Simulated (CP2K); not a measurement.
**CH4S (methanethiol): PM3**

What is the vertical ionisation energy of CH4S (methanethiol) at PM3? 

The calculation is run with CP2K 2026.2.

4 further runs of the same task are left out: 1 that didn't finish, 3 set aside as unsound or not needed.

**Measured values to compare with.**

NIST CCCBDB quotes, for the gas: vertical ionisation energy 9.44 eV; dipole moment 1.52 D.

The results are compared with them further down.

### Step 1. The system as given

CH4S: 6 atoms, total charge 0, spin state singlet. SMILES: `CS`. Geometry: relaxed at PBE0-D4/def2-TZVP.

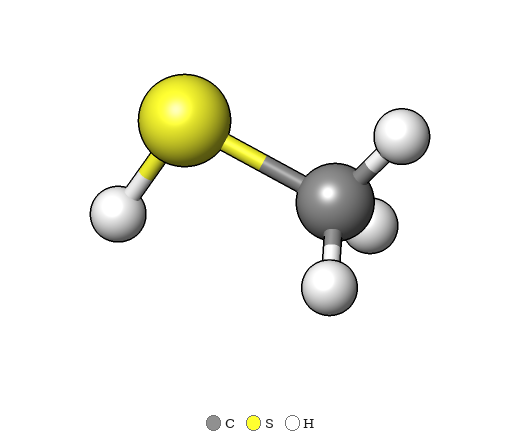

The structure, seen from a chosen angle (carbon grey, sulfur yellow, hydrogen white).

### Step 2. The energy at PM3

The input, qs.inp:

```
&GLOBAL
 PROJECT_NAME qs
 RUN_TYPE ENERGY
 PRINT_LEVEL MEDIUM
&END GLOBAL

&FORCE_EVAL
 METHOD Quickstep
 &DFT
  ! Quickstep
  &QS
   METHOD PM3
   EPS_DEFAULT 1.0E-10
   &SE
    &COULOMB
     CUTOFF [angstrom] 50
     RC_RANGE [angstrom] 0
    &END COULOMB
    &EXCHANGE
     CUTOFF [angstrom] 50
     RC_RANGE [angstrom] 0
    &END EXCHANGE
   &END SE
  &END QS
  ! no periodic images
  &POISSON
   PERIODIC NONE
   POISSON_SOLVER ANALYTIC
  &END POISSON
  &SCF
   SCF_GUESS ATOMIC
   EPS_SCF 1.0E-07
   MAX_SCF 100
   ADDED_MOS 8
   &DIAGONALIZATION
    ALGORITHM STANDARD
   &END DIAGONALIZATION
   &MIXING
    METHOD DIRECT_P_MIXING
    ALPHA 0.4
   &END MIXING
  &END SCF
  ! extra output
  &PRINT
   &MOMENTS
    PERIODIC F
    REFERENCE COM
    MAX_MOMENT 1
   &END MOMENTS
   &MO ON
    ENERGIES T
    OCCUPATION_NUMBERS T
    NDIGITS 6
    &EACH
     QS_SCF 0
    &END EACH
    ADD_LAST NUMERIC
   &END MO
   &HIRSHFELD OFF
   &END HIRSHFELD
  &END PRINT
 &END DFT
 &SUBSYS
  &CELL
   ABC 17.7 18.7 18.4
   PERIODIC NONE
  &END CELL
  &COORD
   C     -0.144730    -0.282510    -0.375110
   S      0.565000     0.041950     1.253720
   H     -1.183620     0.040360    -0.430010
   H     -0.109440    -1.363350    -0.511920
   H      0.439040     0.186520    -1.166170
   H      0.433740     1.377050     1.229490
  &END COORD
  &TOPOLOGY
   &CENTER_COORDINATES
   &END CENTER_COORDINATES
  &END TOPOLOGY
 &END SUBSYS
&END FORCE_EVAL
```

Command:

```
$ OMP_NUM_THREADS=1 cp2k.psmp -i qs.inp > qs.out 2>&1
```

Output, shortened:

```text
CP2K| version string:                                       CP2K version 2026.2
[...]
 GLOBAL| Method name                                                        CP2K
[...]
 GLOBAL| Run type                                                         ENERGY
[...]
 *** WARNING in qs_environment.F:2210 :: More added MOs requested than     ***
 *** available. The full set of unoccupied MOs will be used. Use           ***
 *** 'ADDED_MOS -1' to always use all available MOs and to get rid of this ***
[...]
                             - Atoms:                                          6
[...]
                             - Spherical basis functions:                     12
[...]
 Number of electrons:                                                         14
[...]
     1 P_Mix/Diag. 0.40E+00    0.0     0.94985536       -10.3979443823 -1.04E+01
[...]
    17 DIIS/Diag.  0.43E-07    0.0     0.00000007       -13.4694826566 -2.13E-14
  *** SCF run converged in    17 steps ***
  Core-core repulsion energy [eV]:                            475.92652863254347
  Core Hamiltonian energy [eV]:                              -541.90461690148356
  Two-electron integral energy [eV]:                         -601.09034929802328
  Electronic energy [eV]:                                    -842.44979155049521
  Total energy [eV]:                                         -366.52326291795168
  Atomic reference energy [eV]:                               366.30423349999148
  Heat of formation [kcal/mol]:                                -5.05093876964907
[...]
 SE_DIPOLE| Moment [Debye]          0.78880335      -0.89473045       1.56104345
 SE_DIPOLE| Derivative [a.u.]       0.00000000       0.00000000       0.00000000
 ENERGY| Total FORCE_EVAL ( QS ) energy [hartree]            -13.469482656599318
[...]
```

Wall time 0.22 s (1 thread of Arm Neoverse V2, shared host).

### Step 3. The doublet cation, same level

The input, run.inp:

```
&GLOBAL
  PROJECT_NAME run
  RUN_TYPE ENERGY
  PRINT_LEVEL MEDIUM
&END GLOBAL

&FORCE_EVAL
  METHOD Quickstep
  &DFT
    CHARGE 1
    MULTIPLICITY 2
    UNRESTRICTED_KOHN_SHAM T
    &QS
      METHOD PM3
      EPS_DEFAULT 1.0E-10
      &SE
        &COULOMB
          CUTOFF [angstrom] 50
          RC_RANGE [angstrom] 0
        &END COULOMB
        &EXCHANGE
          CUTOFF [angstrom] 50
          RC_RANGE [angstrom] 0
        &END EXCHANGE
      &END SE
    &END QS
    &POISSON
      PERIODIC NONE
      POISSON_SOLVER ANALYTIC
    &END POISSON
    &SCF
      SCF_GUESS ATOMIC
      EPS_SCF 1.0E-07
      MAX_SCF 100
      ADDED_MOS 8
      &DIAGONALIZATION
        ALGORITHM STANDARD
      &END DIAGONALIZATION
      &MIXING
        METHOD DIRECT_P_MIXING
        ALPHA 0.4
      &END MIXING
    &END SCF
    &PRINT
      &MOMENTS
        PERIODIC F
        REFERENCE COM
        MAX_MOMENT 1
      &END MOMENTS
      &MO ON
        ENERGIES T
        OCCUPATION_NUMBERS T
        NDIGITS 6
        &EACH
          QS_SCF 0
        &END EACH
        ADD_LAST NUMERIC
      &END MO
      &HIRSHFELD OFF
      &END HIRSHFELD
    &END PRINT
  &END DFT
  &SUBSYS
    &CELL
      ABC [angstrom] 17.7 18.7 18.4
      PERIODIC NONE
    &END CELL
    &COORD
      C     -0.144730    -0.282510    -0.375110
      S      0.565000     0.041950     1.253720
      H     -1.183620     0.040360    -0.430010
      H     -0.109440    -1.363350    -0.511920
      H      0.439040     0.186520    -1.166170
      H      0.433740     1.377050     1.229490
    &END COORD
    &TOPOLOGY
      &CENTER_COORDINATES
      &END CENTER_COORDINATES
    &END TOPOLOGY
  &END SUBSYS
&END FORCE_EVAL
```

Command:

```
$ OMP_NUM_THREADS=1 cp2k.psmp run.inp > run.out
```

Output, shortened:

```text
CP2K| version string:                                       CP2K version 2026.2
[...]
 GLOBAL| Method name                                                        CP2K
[...]
 GLOBAL| Run type                                                         ENERGY
[...]
 *** WARNING in qs_environment.F:2191 :: More ADDED_MOs requested for beta ***
 *** spin than available.                                                  ***
 *** WARNING in qs_environment.F:2210 :: More added MOs requested than     ***
 *** available. The full set of unoccupied MOs will be used. Use           ***
 *** 'ADDED_MOS -1' to always use all available MOs and to get rid of this ***
[...]
                             - Atoms:                                          6
[...]
                             - Spherical basis functions:                     12
[...]
 Number of electrons:                                                          7
[...]
     1 P_Mix/Diag. 0.40E+00    0.0     0.47803053        -9.9663226116 -9.97E+00
[...]
    25 DIIS/Diag.  0.80E-07    0.0     0.00000007       -13.1370455619 -1.42E-13
  *** SCF run converged in    25 steps ***
  Core-core repulsion energy [eV]:                            475.92652863254347
  Core Hamiltonian energy [eV]:                              -504.80786918458756
  Two-electron integral energy [eV]:                         -657.19169794762081
  Electronic energy [eV]:                                    -833.40371815839808
  Total energy [eV]:                                         -357.47718952585450
  Atomic reference energy [eV]:                               366.30423349999148
  Heat of formation [kcal/mol]:                               203.55648590760410
[...]
 SE_DIPOLE| Moment [Debye]          0.31381021      -1.38408358       0.41689176
 SE_DIPOLE| Derivative [a.u.]       0.00000000       0.00000000       0.00000000
 ENERGY| Total FORCE_EVAL ( QS ) energy [hartree]            -13.137045561897219
[...]
```

It took 0.26 s on 1 thread of Arm Neoverse V2, shared host.

### Step 4. What came out

Level: PM3.

| quantity | value |
| --- | --- |
| singlet CH4S: total energy | -13.46948 Eh |
| singlet CH4S: dipole moment | 1.96 D |
| singlet CH4S: HOMO energy | -9.23 eV |
| singlet CH4S: LUMO energy | 0.42 eV |
| singlet CH4S: HOMO–LUMO gap | 9.65 eV |
| singlet CH4S: heat of formation | -5.1 kcal/mol |
| doublet cation: total energy | -13.13705 Eh |
| doublet cation: HOMO energy (highest over α and β) | -17.26 eV |
| doublet cation: LUMO energy (lowest over α and β) | -8.85 eV |
| doublet cation: heat of formation | 203.6 kcal/mol |
| vertical ionisation energy (to the doublet cation) | 9.046 eV |

What this shows: Removing an electron at fixed nuclei costs 9.05 eV (209 kcal/mol). The measured vertical value is 9.44 eV (NIST CCCBDB): this level is 0.39 eV (4 %) too low. The measured dipole moment is 1.52 D (NIST CCCBDB); the computed value is 0.44 D (29 %) too high.
